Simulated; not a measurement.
# Thermal expansion of NaI

NaI (space group Fm3̄m, No. 225), with a = 6.359 Å. Computed with PBE+D3(BJ) phonons from the program in the quasi-harmonic approximation.

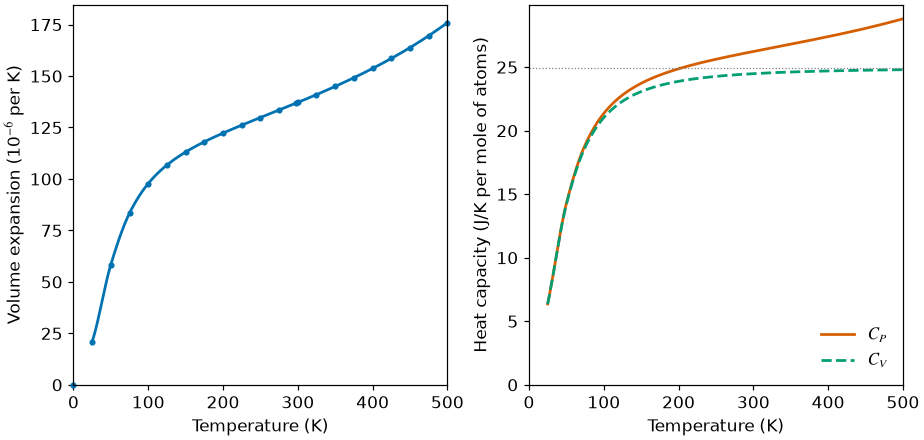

At 300 K the volume grows by 137.2 × 10⁻⁶ per kelvin, which is 45.7 × 10⁻⁶ for a length. At 500 K the heat capacity at constant pressure exceeds that at constant volume by 4.0 J/K per mole of atoms. These are quasi-harmonic values: phonons at several volumes, no other anharmonic effects.

The run (DFPT phonons and thermal expansion, PBE+D3(BJ), NaI, 2 atoms, k-mesh 8×8×8, cutoff 487.2 eV, q-mesh 4×4×4) took 27 min on 4 threads of Arm Neoverse V1, shared host.
